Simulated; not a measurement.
# Run report: BaAlSiH, single-point calculation

- system: BaAlSiH (4 atoms in the cell)
- method: DFT, r2SCAN, PAW with the program's default frozen-core files, scalar-relativistic; levels and slopes on a fine mesh, no spin polarisation

The structure derives from a Materials Project entry.

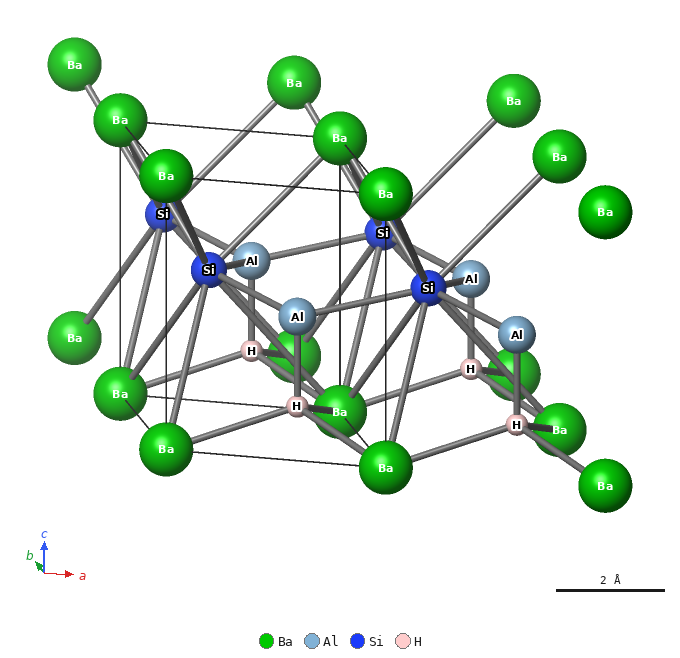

**Figure 1.** The input geometry (ball-and-stick view of the cell of the calculation, repeated 2 × 2 × 1, seen slightly off an axis).

Input:
```yaml
crystal:
  lattice:
    - [4.31785836312, 0.0, 0.0]
    - [-2.15892918156, 3.73937503241, 0.0]
    - [0.0, 0.0, 5.2585929906]
  atoms:
    - { symbol: Ba, position: [0.0, 0.0, 0.001286887885] }
    - { symbol: Al, position: [0.666666666667, 0.333333333333, 0.463289445359] }
    - { symbol: Si, position: [0.333333333333, 0.666666666667, 0.543318244466] }
    - { symbol: H, position: [0.666666666667, 0.333333333333, 0.135006422289] }
kpoints:
  mp_grid: { grid: [6, 6, 4] }
scf:
  occupations: { method: fixed }
hamiltonian:
  xc: r2scan
  pseudopotentials: { kind: paw }
output:
  forces: true
  stress: true
  eigenvalues: true
  eigenstates:
    nscf_kmesh: { grid: [10, 10, 6] }
    de_dk: true
    e_range: [-9, 11.00543494654]
checkpoint:
  write: ck
  write_wavefunctions: false
```

Machine: 1 thread of Intel Xeon (Sapphire Rapids), 64 GiB of memory available, shared host.

Run as:
```bash
dft run input.yaml --threads 1 --pin off --max-ram 3072MiB --backend cpu --events-out ev --progress --plain --runs-dir out
```

What the program printed:
```
Engine: dft, x86_64-unknown-linux-gnu
Pseudopotentials: kind: paw
Pseudopotential: Ba, paw, valence charge 10, recommended cutoff 500 eV (meta_gga), Ba.paw
Pseudopotential: Al, paw, valence charge 3, recommended cutoff 500 eV (meta_gga), Al.paw
Pseudopotential: Si, paw, valence charge 4, recommended cutoff 500 eV (meta_gga), Si.paw
Pseudopotential: H, paw, valence charge 1, recommended cutoff 500 eV (meta_gga), H.paw
Functional definition: r2SCAN
  parameter k0 = 0.174
  parameter k1 = 0.065
  parameter a1 = 4.9479
  exchange = r2scan_x(k0 = k0, k1 = k1, a1 = a1)
  correlation = r2scan_c
Crystal: 4 atoms, lattice volume = 84.906 Å³
Basis set: ecut = 500 eV, 2173 PW (Γ), exchange–correlation on 128×128×160 points (64 copies of the dense FFT grid, shifted against one another)
Bands: 13, of which v1, the nominal top of the filled ones, is band 9 counted from 1 (8 counted from 0)
Symmetry: 6 space group operations
Space group: P3m1 (ITA 156), of the structure as read, at distance tolerance 4.4e-5 Å
k-points: 24 of 144 (time reversal used)
Non-local potential: Ba, projectors of the file, l = 0: 3, l = 1: 2, l = 2: 2, l = 3: 2
Non-local potential: Al, projectors of the file, l = 0: 2, l = 1: 2, l = 2: 1
Non-local potential: Si, projectors of the file, l = 0: 2, l = 1: 2, l = 2: 2
Non-local potential: H, projectors of the file, l = 0: 2, l = 1: 1
PAW form: soft (Blöchl's): semilocal exchange-correlation on the pseudo side does not see the compensation charge
PAW frozen core: Ba, regenerated for the run's functional (the file was generated under x = pbe(κ = 0.804, μ = 0.2195149727645171), c = pbe(β = 0.06672455060314922))
PAW frozen core: Al, regenerated for the run's functional (the file was generated under x = pbe(κ = 0.804, μ = 0.2195149727645171), c = pbe(β = 0.06672455060314922))
PAW frozen core: Si, regenerated for the run's functional (the file was generated under x = pbe(κ = 0.804, μ = 0.2195149727645171), c = pbe(β = 0.06672455060314922))
PAW one-centre angular grid: Ba, 302 points (default); XC on 160 Gauss nodes
PAW one-centre angular grid: Al, 302 points (default); XC on 160 Gauss nodes
PAW one-centre angular grid: Si, 302 points (default); XC on 160 Gauss nodes
PAW one-centre angular grid: H, 302 points (default); XC on 160 Gauss nodes
Initial density: superposition of atomic densities (neutral atoms: chi_scale 0, normalization atom), corrected by the library's trained network
Initial wavefunctions: pseudopotential atomic-orbital guess
Functional: x = r2scan, c = r2scan; τ floored in thin density (d = 2e-4 eV/Å³)
SCF iter   1: F=—  HF=-7161.988674 eV  |F-HF|=—  |Δ(HF+E_count)|=         —  Δρ=3.97e-3  dr2=1.63e-2  dr2_τ=1.38e-2  ethr=1.77e-3  ⟨swp⟩=4.9  Hψ=1774  notcnv=0  defer=45
preconditioner: auto → Resta (q_TF=auto, 2.107 Å⁻¹)  ε∞=3.4  [insulator: Δε(μ)=0.995 eV  Ē_g=10.456 eV  n_scr=20 (ndim 8)  ℏωp=16.1 eV  f_vac=0.000  ε∞_Penn≈3.4]
SCF iter   2: F=—  HF=-7162.056547 eV  |F-HF|=—  |Δ(HF+E_count)|=   6.79e-2  Δρ=2.46e-3  dr2=6.18e-3  dr2_τ=1.59e-4  ethr=9.06e-5  ⟨swp⟩=3.0  Hψ=794  notcnv=0  defer=46
SCF iter   3: F=—  HF=-7162.056214 eV  |F-HF|=—  |Δ(HF+E_count)|=   3.33e-4  Δρ=4.56e-4  dr2=2.34e-4  dr2_τ=1.55e-5  ethr=3.43e-5  ⟨swp⟩=3.0  Hψ=598  notcnv=0  defer=46
SCF iter   4: F=—  HF=-7162.056266 eV  |F-HF|=—  |Δ(HF+E_count)|=   5.25e-5  Δρ=1.56e-4  dr2=2.35e-5  dr2_τ=4.85e-7  ethr=1.30e-6  ⟨swp⟩=2.0  Hψ=479  notcnv=0  defer=46
SCF iter   5: F=—  HF=-7162.056277 eV  |F-HF|=—  |Δ(HF+E_count)|=   1.07e-5  Δρ=3.53e-5  dr2=1.44e-6  dr2_τ=1.36e-8  ethr=1.31e-7  ⟨swp⟩=2.8  Hψ=521  notcnv=0  defer=15
SCF iter   6: F=—  HF=-7162.056279 eV  |F-HF|=—  |Δ(HF+E_count)|=   1.48e-6  Δρ=7.31e-6  dr2=7.12e-8  dr2_τ=1.01e-9  ethr=7.97e-9  ⟨swp⟩=2.8  Hψ=509  notcnv=0  defer=3
SCF iter   7: F=—  HF=-7162.056279 eV  |F-HF|=—  |Δ(HF+E_count)|=   3.71e-8  Δρ=1.10e-6  dr2=1.77e-9  dr2_τ=5.34e-11  ethr=3.95e-10  ⟨swp⟩=2.1  Hψ=447  notcnv=0  defer=3
SCF iter   8: F=—  HF=-7162.056279 eV  |F-HF|=—  |Δ(HF+E_count)|=  8.59e-10  Δρ=2.31e-7  dr2=7.81e-11  dr2_τ=2.24e-12  ethr=9.81e-12  ⟨swp⟩=2.0  Hψ=504  notcnv=0  defer=3
SCF iter   9: F=-7162.056279 eV  HF=-7162.056279 eV  |F-HF|=0.00e0  |Δ(HF+E_count)|=  1.73e-11  Δρ=4.53e-8  dr2=2.71e-12  dr2_τ=7.72e-14  ethr=1.00e-12  ⟨swp⟩=8.8  Hψ=2265  notcnv=0
SCF 1 converged in 9 iterations: F = -7162.056279 eV  dr2 = 2.71e-12
  greatest PAW one-centre occupation: 0.949 electrons in one spin orbital (limit 2), on the Ba atom at site 0 (counted from 0), in its partial waves of l = 0
```

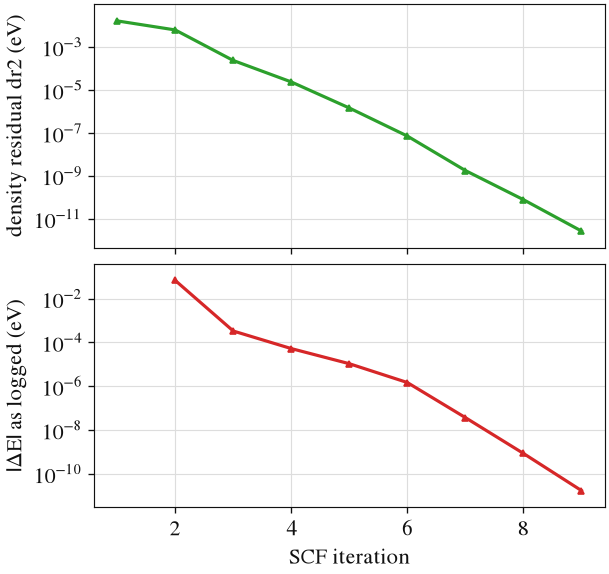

**Figure 2.** Convergence of the self-consistent field: density residual dr2 and size of the energy change against the SCF iteration. The residual falls at every step.

```
NSCF: frozen V_eff on 72 k-points
SCF converged after 9 iterations
Free energy (F): -7162.056279 eV
Harris-Foulkes:  -7162.056279 eV  (|F-HF|=0.00e0)
Internal energy: -7162.056279 eV  (E = F + TS)
E sigma→0 (E₀):  -7162.056279 eV
Fermi energy:    6.774102 eV
--- Per-component energies (eV) ---
  E_band       = -47.195087
  E_kinetic    = 245.581482
  E_local      = -319.424503  (includes V_loc(G=0)·N_el)
  E_nonlocal   = 91.910995
  E_hartree    = 103.402948
  E_xc         = -254.615371
  E_vxc        = -240.712701  (∫ρ·V_xc dr)
  E_paw        = -6244.811137  (= ΣΔE_a)
  E_vpaw       = -41.924340  (= ΣTr[D̂ρ^β])
  E_aug_tail   = -0.000440  (compensation charges beyond the density's cutoff)
  E_vtau       = 10.568515  (kinetic-family band-sum trace: ∫τ·v_τ [+ j·A + Jᵃ·Aᵃ] dr)
  E_ewald      = -784.034129
  E_core_change = -0.066125  (= ΣΔE_core)
  E_smearing   = -0.000000  (= −TS)
  E_closure    = -0.000000  (closes the sum)
  Σ components = -7162.056279   (vs F -7162.056279, Δ=0.00e0)
--- Forces (eV/Å), atoms counted from 1 ---
  atom   1  Ba     0.00000000    -0.00000000     0.00060928
  atom   2  Al     0.00000000     0.00000000     0.00046850
  atom   3  Si    -0.00000000    -0.00000000    -0.00694919
  atom   4  H      0.00000000    -0.00000000     0.00574682
  max |Σ_I F_I| component: 1.25e-4 eV/Å
--- Stress (GPa, compression-positive) ---
        0.023425      -0.000000      -0.000000
       -0.000000       0.023425       0.000000
       -0.000000       0.000000      -0.072643
  P = ⅓ Tr σ = -0.0086 GPa (-0.086 kbar)
--- Band table (eV; the first three rows and the last of 24) ---
  k-point 0: bands = ["-21.3273", "-6.3143", "-5.9422", "-5.9422", "-2.2454", "2.5109", "6.1189", "6.4251", "6.4251", "8.5399", "10.2346", "10.2346", "11.3585"]
  k-point 1: bands = ["-21.3258", "-6.4407", "-5.9385", "-5.9385", "-1.8555", "2.0337", "6.4245", "6.5615", "6.5615", "8.8209", "9.4322", "9.4322", "10.4545"]
  k-point 2: bands = ["-21.3243", "-6.5552", "-5.9347", "-5.9347", "-1.3986", "1.5033", "6.7249", "6.7249", "6.7741", "9.0030", "9.0030", "9.1460", "9.8131"]
  k-point 23: bands = ["-21.2658", "-6.4665", "-6.3244", "-6.2362", "-0.1429", "0.7908", "3.7405", "4.5167", "6.4299", "10.3094", "11.2782", "11.5066", "11.9941"]
--- Fermi surface from the table of eigenstates not read: on its mesh, or on one of the eight of every second point, the electrons fill whole bands (an insulator's do; a metal wants a denser output.eigenstates.nscf_kmesh) ---
```

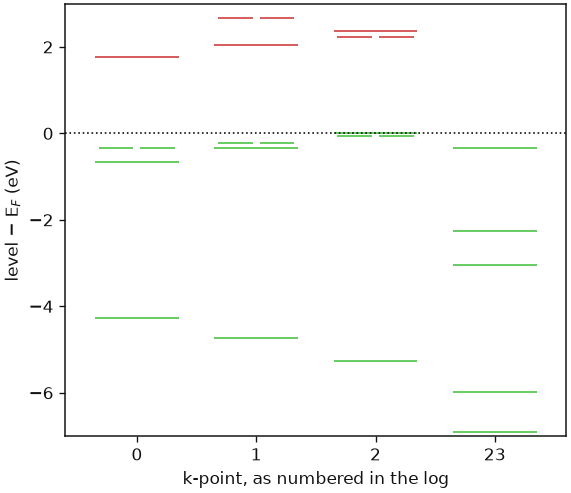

**Figure 3.** Kohn–Sham levels near the Fermi level (dotted) at the few k-points that the log prints; levels within 0.02 eV of each other stand side by side. Among these points the highest filled and lowest empty levels are 1.77 eV apart; the gap on the full mesh, 1.01 eV, has an edge at a point that isn't printed.

Summary:

- outcome: converged
- space group (tolerance 0.01 Å): P3m1 (156)
- electrons treated: 18
- free energy: −7162.0563 eV
- Fermi energy: 6.774 eV
- gap on the k-point mesh: 1.01 eV
- pressure: −0.01 GPa
- largest force (length of the vector): 0.007 eV/Å
- wall time: 13 s
- peak memory: 0.54 GiB
